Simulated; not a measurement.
**Run report: LuAgSb, geometry relaxation (part 1 of 2)**

System: LuAgSb (P6₃/mmc, 6 atoms in the cell).
Method: DFT PBE, scalar-relativistic, plane waves, PAW, no spin polarisation.

The structure derives from an entry of the Crystallography Open Database. It belongs to a series of runs on one base structure; here: Eu -> Lu on all its sites, cell and atoms relaxed.

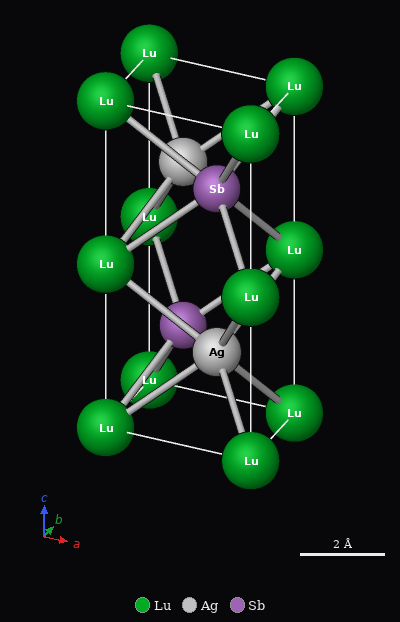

Fig. 1: The input geometry (ball-and-stick view of the cell of the calculation, seen slightly off an axis). An atom can appear more than once, as a periodic image. Near neighbours in the periodic cell (some may lie outside the picture): Lu has 6 Ag at 3.39 Å and 6 Sb at 3.39 Å; Ag has 6 Lu at 3.39 Å and 3 Sb at 2.73 Å; Sb has 3 Ag at 2.73 Å and 6 Lu at 3.39 Å.

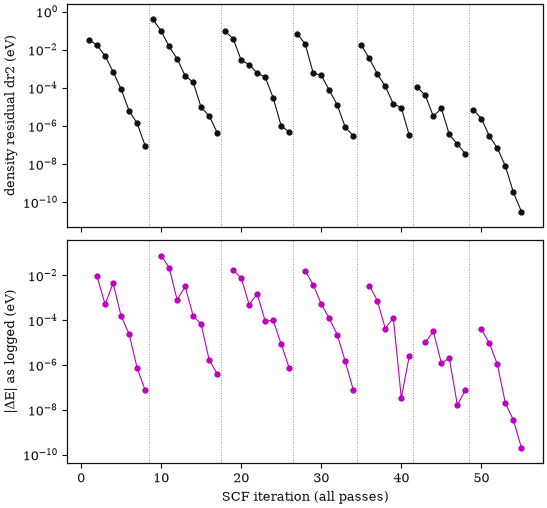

Fig. 2: Convergence of the self-consistent field: density residual dr2 and size of the energy change against the SCF iteration. The dotted lines part the SCF passes of the relaxation: geometry steps, rejected trials and re-solves on a re-selected basis. The 7 passes take 7 to 9 iterations each, 55 in all.

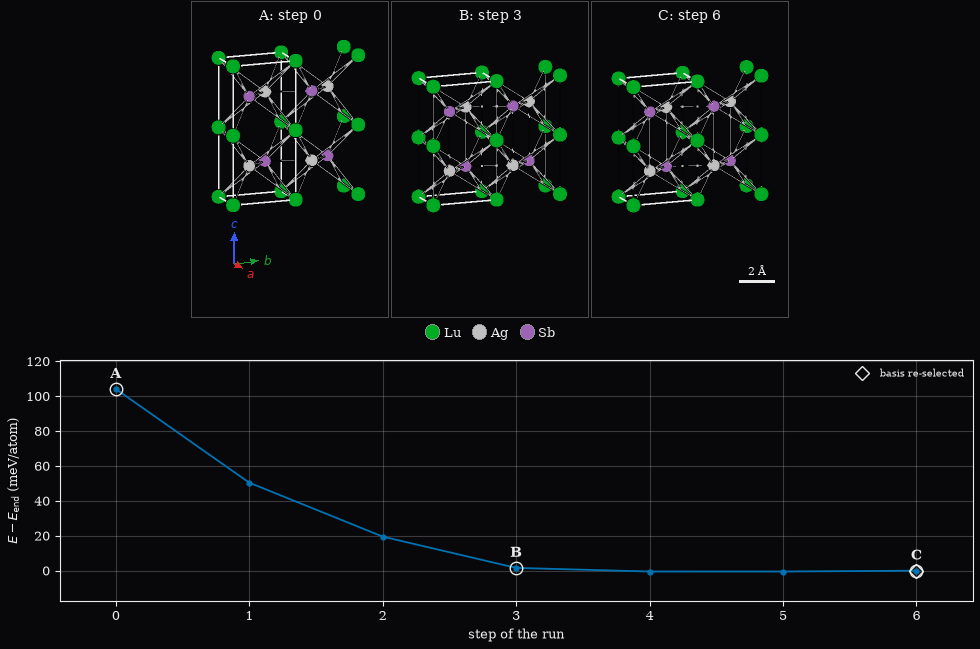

Fig. 3: Frames of the relaxation (ball-and-stick view of the cell of the calculation, repeated 1 × 2 × 1, seen slightly off an axis) above the curves, on which the letters mark them (the first geometry is step 0 here and step 1 in the log).

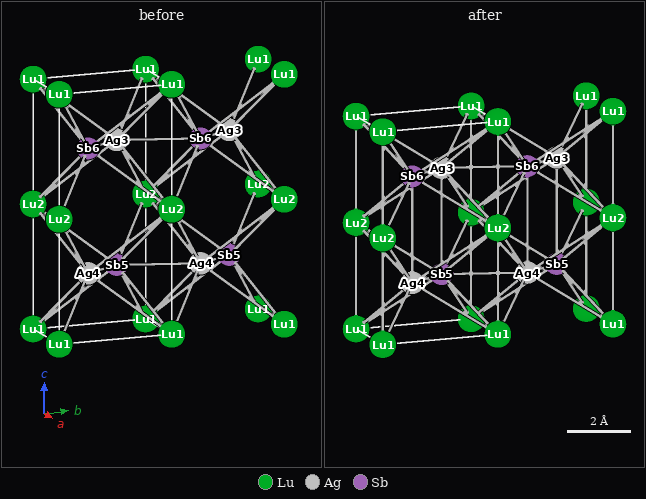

Fig. 4: Before (left) and after (right) the relaxation, at one scale (ball-and-stick view of the cell of the calculation, repeated 1 × 2 × 1, seen slightly off an axis). Over 5 geometry steps the energy falls by 105 meV per atom. All forces vanish by symmetry, so only the cell relaxes. Pressure: −4.87 GPa at the start and −0.01 GPa at the end. No atom moves by more than 0.005 Å relative to the cell. Cell: a = b 4.720 → 4.826 Å (+2.3 %), c 8.049 → 6.855 Å (−14.8 %). Volume −10.9 %. Among the contacts that change: Lu1–Lu2 4.024 → 3.428 Å, Ag3–Sb5 4.024 → 3.428 Å, Lu1–Ag3 3.387 → 3.271 Å, Lu1–Sb5 3.387 → 3.271 Å. The space group stays P6_3/mmc (No. 194). A last SCF at the same geometry on a re-selected plane-wave basis shifts the energy by +0.5 meV per atom. (Atoms are counted from 1 in the order of the input.)

The input that produced these results follows, with the program's output.

### Input file
```yaml
crystal:
  lattice:
    - [4.7198845497, 0.0, 0.0]
    - [-2.3599422749, 4.087539923, 0.0]
    - [0.0, 0.0, 8.0486804899]
  atoms:
    - { symbol: Lu, position: [0.0, 0.0, 0.0] }
    - { symbol: Lu, position: [0.0, 0.0, 0.5] }
    - { symbol: Ag, position: [0.3333333333, 0.6666666667, 0.75] }
    - { symbol: Ag, position: [0.6666666667, 0.3333333333, 0.25] }
    - { symbol: Sb, position: [0.3333333333, 0.6666666667, 0.25] }
    - { symbol: Sb, position: [0.6666666667, 0.3333333333, 0.75] }
basis:
  ecutwfc: 420
kpoints:
  mp_grid: { grid: [9, 9, 4] }
hamiltonian:
  xc: pbe
scf:
  occupations: { method: gaussian, width: 0.05 }
output:
  forces: true
  stress: true
  eigenvalues: true
relax:
  adjacent_minimum: "off"
  f_tol: 0.01
  max_steps: 50
  cell: { stress_tol: 0.1 }
```

Launched with:
```bash
dft run input.yaml --threads 8 --pin off --max-ram 14336MiB --backend cpu --events-out ev --progress --plain --runs-dir out
```

### The program's output
```
Engine: dft, aarch64-unknown-linux-gnu
Pseudopotentials: kind: paw
Pseudopotential: Lu, paw, valence charge 25, recommended cutoff 420 eV (normal), Lu.paw
Pseudopotential: Ag, paw, valence charge 19, recommended cutoff 420 eV (normal), Ag.paw
Pseudopotential: Sb, paw, valence charge 15, recommended cutoff 420 eV (normal), Sb.paw
Functional definition: PBE
  parameter kappa = 0.804
  parameter beta = 0.06672455060314922
  exchange = pbe_x(kappa = kappa, mu = beta*pi^2/3)
  correlation = pbe_c(beta = beta)
Crystal: 6 atoms, lattice volume = 155.281 Å³
Basis set: ecut = 420 eV, 3021 PW (Γ), exchange–correlation on 64×64×108 points (8 copies of the dense FFT grid, shifted against one another)
Bands: 71, of which v1, the nominal top of the filled ones, is band 59 counted from 1 (58 counted from 0)
Symmetry: 24 space group operations
Space group: P63/mmc (ITA 194), of the structure as read, at distance tolerance 5.4e-5 Å
k-points: 36 of 324
Non-local potential: Lu, projectors of the file, l = 0: 3, l = 1: 2, l = 2: 2, l = 3: 3
Non-local potential: Ag, projectors of the file, l = 0: 3, l = 1: 2, l = 2: 2, l = 3: 1
Non-local potential: Sb, projectors of the file, l = 0: 2, l = 1: 2, l = 2: 2, l = 3: 2
PAW form: soft (Blöchl's): semilocal exchange-correlation on the pseudo side does not see the compensation charge
PAW one-centre angular grid: Lu, 590 points (default); XC on 64 Gauss nodes
PAW one-centre angular grid: Ag, 590 points (default); XC on 64 Gauss nodes
PAW one-centre angular grid: Sb, 590 points (default); XC on 64 Gauss nodes
Initial density: superposition of atomic densities (neutral atoms: chi_scale 0, normalization atom), corrected by the library's trained network
Initial wavefunctions: pseudopotential atomic-orbital guess
Functional: x = pbe(κ = 0.804, μ = 0.2195149727645171), c = pbe(β = 0.06672455060314922)
SCF iter   1: F=—  HF=-57617.148252 eV  |F-HF|=—  |Δ(HF+E_count)|=         —  Δρ=3.50e-3  dr2=3.40e-2  ethr=1.77e-3  ⟨swp⟩=6.1  Hψ=10726  notcnv=0  defer=20
preconditioner: auto → Kerker (q_TF=auto, 2.606 Å⁻¹)  [metal: Δε(μ)=0.015 eV  Ē_g=15.473 eV  σ=0.050 eV  W_gap=0.17  n_scr=36 (ndim 8)  ℏωp=29.5 eV  f_vac=0.000  D(μ)=4.59/eV (n_scr^D=34)]
SCF iter   2: F=—  HF=-57617.139211 eV  |F-HF|=—  |Δ(HF+E_count)|=   9.04e-3  Δρ=2.23e-3  dr2=1.68e-2  ethr=2.88e-5  ⟨swp⟩=2.5  Hψ=5389  notcnv=0  defer=116
SCF iter   3: F=—  HF=-57617.139732 eV  |F-HF|=—  |Δ(HF+E_count)|=   5.21e-4  Δρ=1.53e-3  dr2=4.77e-3  ethr=1.42e-5  ⟨swp⟩=2.0  Hψ=4432  notcnv=0  defer=116
SCF iter   4: F=—  HF=-57617.135127 eV  |F-HF|=—  |Δ(HF+E_count)|=   4.61e-3  Δρ=4.64e-4  dr2=7.00e-4  ethr=4.04e-6  ⟨swp⟩=3.0  Hψ=5125  notcnv=0  defer=116
SCF iter   5: F=—  HF=-57617.134972 eV  |F-HF|=—  |Δ(HF+E_count)|=   1.55e-4  Δρ=2.50e-4  dr2=8.66e-5  ethr=5.94e-7  ⟨swp⟩=2.1  Hψ=4692  notcnv=0  defer=155
SCF iter   6: F=—  HF=-57617.134996 eV  |F-HF|=—  |Δ(HF+E_count)|=   2.42e-5  Δρ=7.13e-5  dr2=6.25e-6  ethr=7.34e-8  ⟨swp⟩=2.0  Hψ=4086  notcnv=0  defer=155
SCF iter   7: F=—  HF=-57617.134997 eV  |F-HF|=—  |Δ(HF+E_count)|=   7.54e-7  Δρ=2.58e-5  dr2=1.39e-6  ethr=5.29e-9  ⟨swp⟩=2.1  Hψ=4513  notcnv=0  defer=155
SCF iter   8: F=-57617.134996 eV  HF=-57617.134996 eV  |F-HF|=1.74e-8  |Δ(HF+E_count)|=   7.55e-8  Δρ=8.07e-6  dr2=9.34e-8  ethr=8.47e-11  ⟨swp⟩=12.3  Hψ=19175  notcnv=0
SCF 1 converged in 8 iterations: F = -57617.134996 eV  dr2 = 9.34e-8
  greatest PAW one-centre occupation: 1.000 electrons in one spin orbital (limit 2), on the Ag atom at site 3 (counted from 0), in its partial waves of l = 0
relax step   1: F+E_penalty+E_count = -57617.13499642 eV  Δ(F+E_penalty+E_count) = +0.000e0 eV  max|allowed force component| = 1.527e-16 eV/Å  Δτ_max = 0.0000 Å  P = -4.867 GPa  Ω = 155.281 Å³  (8 SCF iters, dr2 threshold 1.00e-7 eV, accepted)
Crystal: 6 atoms, lattice volume = 143.005 Å³
Basis set: ecut = 420 eV, 2779 PW (Γ), exchange–correlation on 64×64×108 points (8 copies of the dense FFT grid, shifted against one another)
Initial density: handed on by an earlier stage of this run
Initial wavefunctions: those handed on with the density
iter 1 solved again at ethr=3.24e-4 eV; its pass at ethr=3.10e-3 eV (dr2=3.82e-1 eV) is discarded
SCF iter   1: F=—  HF=-57617.561386 eV  |F-HF|=—  |Δ(HF+E_count)|=         —  Δρ=1.07e-2  dr2=3.87e-1  ethr=3.24e-4  ⟨swp⟩=2.6  Hψ=17032  notcnv=0
preconditioner: auto → Kerker (q_TF=auto, 2.642 Å⁻¹)  [metal: Δε(μ)=0.027 eV  Ē_g=15.638 eV  σ=0.050 eV  W_gap=0.30  n_scr=36 (ndim 8)  ℏωp=30.7 eV  f_vac=0.000  D(μ)=3.98/eV (n_scr^D=22)]
SCF iter   2: F=—  HF=-57617.483758 eV  |F-HF|=—  |Δ(HF+E_count)|=   7.76e-2  Δρ=4.70e-3  dr2=9.60e-2  ethr=3.24e-4  ⟨swp⟩=4.0  Hψ=4115  notcnv=0
SCF iter   3: F=—  HF=-57617.461307 eV  |F-HF|=—  |Δ(HF+E_count)|=   2.25e-2  Δρ=2.19e-3  dr2=1.50e-2  ethr=8.14e-5  ⟨swp⟩=2.7  Hψ=4395  notcnv=0  defer=155
SCF iter   4: F=—  HF=-57617.460498 eV  |F-HF|=—  |Δ(HF+E_count)|=   8.10e-4  Δρ=1.70e-3  dr2=3.32e-3  ethr=1.27e-5  ⟨swp⟩=3.3  Hψ=5997  notcnv=0  defer=155
SCF iter   5: F=—  HF=-57617.457275 eV  |F-HF|=—  |Δ(HF+E_count)|=   3.22e-3  Δρ=4.52e-4  dr2=4.29e-4  ethr=2.82e-6  ⟨swp⟩=3.1  Hψ=5952  notcnv=0  defer=176
SCF iter   6: F=—  HF=-57617.457118 eV  |F-HF|=—  |Δ(HF+E_count)|=   1.58e-4  Δρ=4.06e-4  dr2=1.99e-4  ethr=3.63e-7  ⟨swp⟩=3.0  Hψ=6392  notcnv=0  defer=176
SCF iter   7: F=—  HF=-57617.457051 eV  |F-HF|=—  |Δ(HF+E_count)|=   6.66e-5  Δρ=7.37e-5  dr2=9.37e-6  ethr=1.68e-7  ⟨swp⟩=2.1  Hψ=4440  notcnv=0  defer=176
SCF iter   8: F=—  HF=-57617.457050 eV  |F-HF|=—  |Δ(HF+E_count)|=   1.71e-6  Δρ=4.83e-5  dr2=3.42e-6  ethr=7.94e-9  ⟨swp⟩=3.0  Hψ=5368  notcnv=0  defer=176
SCF iter   9: F=-57617.457049 eV  HF=-57617.457049 eV  |F-HF|=3.74e-7  |Δ(HF+E_count)|=   4.07e-7  Δρ=2.12e-5  dr2=4.51e-7  ethr=5.08e-10  ⟨swp⟩=14.2  Hψ=20620  notcnv=0
SCF 2 converged in 9 iterations: F = -57617.457049 eV  dr2 = 4.51e-7
relax step   2: F+E_penalty+E_count = -57617.45704873 eV  Δ(F+E_penalty+E_count) = -3.221e-1 eV  max|allowed force component| = 1.126e-16 eV/Å  Δτ_max = 0.0000 Å  P = -0.593 GPa  Ω = 143.005 Å³  energy of the carried Pulay correction = +3.726e-3 eV  (9 SCF iters, dr2 threshold 6.00e-7 eV, accepted)
Crystal: 6 atoms, lattice volume = 137.871 Å³
Basis set: ecut = 420 eV, 2695 PW (Γ), exchange–correlation on 64×64×108 points (8 copies of the dense FFT grid, shifted against one another)
iter 1 solved again at ethr=7.94e-5 eV; its pass at ethr=3.10e-3 eV (dr2=9.37e-2 eV) is discarded
SCF iter   1: F=—  HF=-57617.668667 eV  |F-HF|=—  |Δ(HF+E_count)|=         —  Δρ=5.00e-3  dr2=9.17e-2  ethr=7.94e-5  ⟨swp⟩=2.6  Hψ=17422  notcnv=0
preconditioner: auto → Kerker (q_TF=auto, 2.658 Å⁻¹)  [metal: Δε(μ)=0.049 eV  Ē_g=15.740 eV  σ=0.050 eV  W_gap=0.49  n_scr=36 (ndim 8)  ℏωp=31.3 eV  f_vac=0.000  D(μ)=1.78/eV (n_scr^D=2)]
SCF iter   2: F=—  HF=-57617.651484 eV  |F-HF|=—  |Δ(HF+E_count)|=   1.72e-2  Δρ=3.02e-3  dr2=3.77e-2  ethr=7.77e-5  ⟨swp⟩=2.0  Hψ=2746  notcnv=0
SCF iter   3: F=—  HF=-57617.643654 eV  |F-HF|=—  |Δ(HF+E_count)|=   7.83e-3  Δρ=1.55e-3  dr2=2.82e-3  ethr=3.19e-5  ⟨swp⟩=2.1  Hψ=4180  notcnv=0
SCF iter   4: F=—  HF=-57617.644152 eV  |F-HF|=—  |Δ(HF+E_count)|=   4.98e-4  Δρ=1.23e-3  dr2=1.66e-3  ethr=2.39e-6  ⟨swp⟩=3.7  Hψ=6629  notcnv=0  defer=31
SCF iter   5: F=—  HF=-57617.642644 eV  |F-HF|=—  |Δ(HF+E_count)|=   1.51e-3  Δρ=6.33e-4  dr2=6.02e-4  ethr=1.40e-6  ⟨swp⟩=3.7  Hψ=5972  notcnv=0  defer=37
SCF iter   6: F=—  HF=-57617.642552 eV  |F-HF|=—  |Δ(HF+E_count)|=   9.23e-5  Δρ=5.26e-4  dr2=3.67e-4  ethr=5.10e-7  ⟨swp⟩=3.0  Hψ=6013  notcnv=0  defer=37
SCF iter   7: F=—  HF=-57617.642453 eV  |F-HF|=—  |Δ(HF+E_count)|=   9.83e-5  Δρ=1.47e-4  dr2=2.95e-5  ethr=3.11e-7  ⟨swp⟩=2.2  Hψ=3890  notcnv=0  defer=37
SCF iter   8: F=—  HF=-57617.642445 eV  |F-HF|=—  |Δ(HF+E_count)|=   8.58e-6  Δρ=2.79e-5  dr2=9.93e-7  ethr=2.50e-8  ⟨swp⟩=3.0  Hψ=6059  notcnv=0  defer=37
SCF iter   9: F=-57617.642444 eV  HF=-57617.642444 eV  |F-HF|=4.69e-7  |Δ(HF+E_count)|=   7.43e-7  Δρ=1.98e-5  dr2=4.88e-7  ethr=5.08e-10  ⟨swp⟩=14.4  Hψ=19392  notcnv=0
SCF 3 converged in 9 iterations: F = -57617.642444 eV  dr2 = 4.88e-7
relax step   3: F+E_penalty+E_count = -57617.64244359 eV  Δ(F+E_penalty+E_count) = -1.854e-1 eV  max|allowed force component| = 1.303e-16 eV/Å  Δτ_max = 0.0000 Å  P = +1.143 GPa  Ω = 137.871 Å³  energy of the carried Pulay correction = +5.283e-3 eV  (9 SCF iters, dr2 threshold 6.00e-7 eV, accepted)
Crystal: 6 atoms, lattice volume = 136.041 Å³
Basis set: ecut = 420 eV, 2573 PW (Γ), exchange–correlation on 64×64×108 points (8 copies of the dense FFT grid, shifted against one another)
iter 1 solved again at ethr=6.50e-5 eV; its pass at ethr=3.10e-3 eV (dr2=7.67e-2 eV) is discarded
SCF iter   1: F=—  HF=-57617.770283 eV  |F-HF|=—  |Δ(HF+E_count)|=         —  Δρ=4.88e-3  dr2=6.85e-2  ethr=6.50e-5  ⟨swp⟩=3.1  Hψ=19364  notcnv=0
preconditioner: auto → Resta (q_TF=auto, 2.664 Å⁻¹)  ε∞=5.0  [insulator: Δε(μ)=0.075 eV  Ē_g=15.725 eV  σ=0.050 eV  W_gap=0.68  n_scr=40 (ndim 8)  ℏωp=31.5 eV  f_vac=0.000  D(μ)=2.14/eV (n_scr^D=8)  ε∞_Penn≈5.0]
SCF iter   2: F=—  HF=-57617.754599 eV  |F-HF|=—  |Δ(HF+E_count)|=   1.57e-2  Δρ=2.66e-3  dr2=1.97e-2  ethr=5.81e-5  ⟨swp⟩=2.4  Hψ=2813  notcnv=0
preconditioner: auto → Kerker (q_TF=auto, 2.664 Å⁻¹)  [metal: Δε(μ)=0.039 eV  Ē_g=15.731 eV  σ=0.050 eV  W_gap=0.42  n_scr=40 (ndim 8)  ℏωp=31.5 eV  f_vac=0.000  D(μ)=2.69/eV (n_scr^D=22)]
SCF iter   3: F=—  HF=-57617.750772 eV  |F-HF|=—  |Δ(HF+E_count)|=   3.83e-3  Δρ=6.21e-4  dr2=5.86e-4  ethr=1.67e-5  ⟨swp⟩=3.1  Hψ=5360  notcnv=0
SCF iter   4: F=—  HF=-57617.750244 eV  |F-HF|=—  |Δ(HF+E_count)|=   5.28e-4  Δρ=4.81e-4  dr2=4.55e-4  ethr=4.96e-7  ⟨swp⟩=3.9  Hψ=7023  notcnv=0
SCF iter   5: F=—  HF=-57617.750124 eV  |F-HF|=—  |Δ(HF+E_count)|=   1.21e-4  Δρ=1.85e-4  dr2=7.55e-5  ethr=3.86e-7  ⟨swp⟩=3.6  Hψ=5773  notcnv=0
SCF iter   6: F=—  HF=-57617.750101 eV  |F-HF|=—  |Δ(HF+E_count)|=   2.26e-5  Δρ=6.74e-5  dr2=1.27e-5  ethr=6.40e-8  ⟨swp⟩=2.7  Hψ=5175  notcnv=0  defer=2
SCF iter   7: F=—  HF=-57617.750100 eV  |F-HF|=—  |Δ(HF+E_count)|=   1.45e-6  Δρ=2.47e-5  dr2=8.51e-7  ethr=1.07e-8  ⟨swp⟩=2.9  Hψ=5357  notcnv=0  defer=2
SCF iter   8: F=-57617.750099 eV  HF=-57617.750100 eV  |F-HF|=2.64e-7  |Δ(HF+E_count)|=   7.71e-8  Δρ=1.05e-5  dr2=3.12e-7  ethr=5.08e-10  ⟨swp⟩=12.5  Hψ=19187  notcnv=0
SCF 4 converged in 8 iterations: F = -57617.750099 eV  dr2 = 3.12e-7
relax step   4: F+E_penalty+E_count = -57617.75009931 eV  Δ(F+E_penalty+E_count) = -1.077e-1 eV  max|allowed force component| = 5.089e-17 eV/Å  Δτ_max = 0.0000 Å  P = +1.333 GPa  Ω = 136.041 Å³  energy of the carried Pulay correction = +5.739e-3 eV  (8 SCF iters, dr2 threshold 6.00e-7 eV, accepted)
Crystal: 6 atoms, lattice volume = 138.137 Å³
Basis set: ecut = 420 eV, 2615 PW (Γ), exchange–correlation on 64×64×108 points (8 copies of the dense FFT grid, shifted against one another)
iter 1 solved again at ethr=1.49e-5 eV; its pass at ethr=3.10e-3 eV (dr2=1.76e-2 eV) is discarded
SCF iter   1: F=—  HF=-57617.766986 eV  |F-HF|=—  |Δ(HF+E_count)|=         —  Δρ=2.53e-3  dr2=1.74e-2  ethr=1.49e-5  ⟨swp⟩=4.0  Hψ=18773  notcnv=0
preconditioner: auto → Kerker (q_TF=auto, 2.658 Å⁻¹)  [metal: Δε(μ)=0.045 eV  Ē_g=15.685 eV  σ=0.050 eV  W_gap=0.45  n_scr=40 (ndim 8)  ℏωp=31.3 eV  f_vac=0.000  D(μ)=2.83/eV (n_scr^D=22)]
SCF iter   2: F=—  HF=-57617.763428 eV  |F-HF|=—  |Δ(HF+E_count)|=   3.56e-3  Δρ=1.04e-3  dr2=3.50e-3  ethr=1.47e-5  ⟨swp⟩=2.1  Hψ=3340  notcnv=0
SCF iter   3: F=—  HF=-57617.762673 eV  |F-HF|=—  |Δ(HF+E_count)|=   7.55e-4  Δρ=5.04e-4  dr2=5.48e-4  ethr=2.96e-6  ⟨swp⟩=2.8  Hψ=4955  notcnv=0
SCF iter   4: F=—  HF=-57617.762630 eV  |F-HF|=—  |Δ(HF+E_count)|=   4.24e-5  Δρ=3.49e-4  dr2=1.19e-4  ethr=4.65e-7  ⟨swp⟩=3.9  Hψ=6866  notcnv=0
SCF iter   5: F=—  HF=-57617.762499 eV  |F-HF|=—  |Δ(HF+E_count)|=   1.31e-4  Δρ=9.57e-5  dr2=1.48e-5  ethr=1.01e-7  ⟨swp⟩=4.0  Hψ=6591  notcnv=0
SCF iter   6: F=—  HF=-57617.762499 eV  |F-HF|=—  |Δ(HF+E_count)|=   3.41e-8  Δρ=8.98e-5  dr2=9.06e-6  ethr=1.25e-8  ⟨swp⟩=3.0  Hψ=6510  notcnv=0
SCF iter   7: F=-57617.762496 eV  HF=-57617.762497 eV  |F-HF|=3.65e-7  |Δ(HF+E_count)|=   2.58e-6  Δρ=1.73e-5  dr2=3.18e-7  ethr=5.08e-10  ⟨swp⟩=11.4  Hψ=22032  notcnv=0
SCF 5 converged in 7 iterations: F = -57617.762496 eV  dr2 = 3.18e-7
```

The PBE cell relaxation behind this (6 atoms in its input) needed 35 s on 8 threads of Arm Neoverse V2, with a peak memory of 0.95 GiB. The host was shared, so the time is rough. The program was a development build.
